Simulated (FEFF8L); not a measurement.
# Fine structure above the Ho L₃ edge of HoCo₂

HoCo₂ (space group Fd3̄m, No. 227), with a = 7.120 Å. The EXAFS of the Ho atoms was computed with FEFF from the structure: scattering paths within 6.1 Å, amplitude factor 0.9. Left: the oscillations, weighted by k². Right: the size of their Fourier transform over k from 3 to 13 1/Å. Ticks at the foot mark the neighbours' distances.

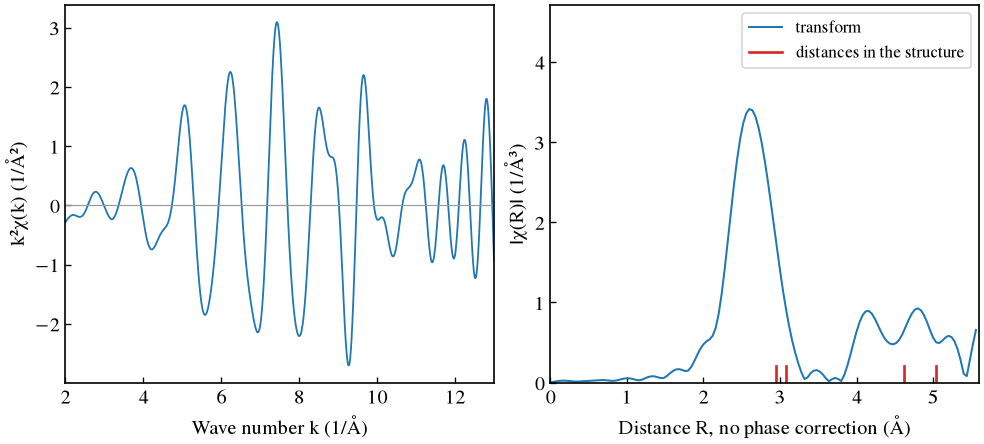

The nearest neighbours are 12 Co at 2.95 Å, four Ho at 3.08 Å, 16 Co at 4.62 Å and 12 Ho at 5.03 Å. The transform's peaks needn't stand at these distances: no phase correction is made, shells interfere, scattering over several neighbours adds peaks of its own, and a heavy neighbour alone can give two peaks. Thermal motion is put in for 77 K by a Debye model, whose Debye temperature of 230 K is assumed. One Debye temperature serves for all pairs, so stiff bonds are damped too much and soft ones too little. The cell is a computed one, so distances may differ a little from measured ones.

Measured cost of this study's runs, whether or not they are used above (FEFF8L, HoCo2, core hole full), all on 1 thread of Arm Neoverse N1, shared host:

| run | wall time |
| --- | --- |
| EXAFS paths | 24 s |
| EXAFS from stored paths | 0.08 s |

Each time is that of one step. Some steps read the files of earlier runs, which need not all be listed here.
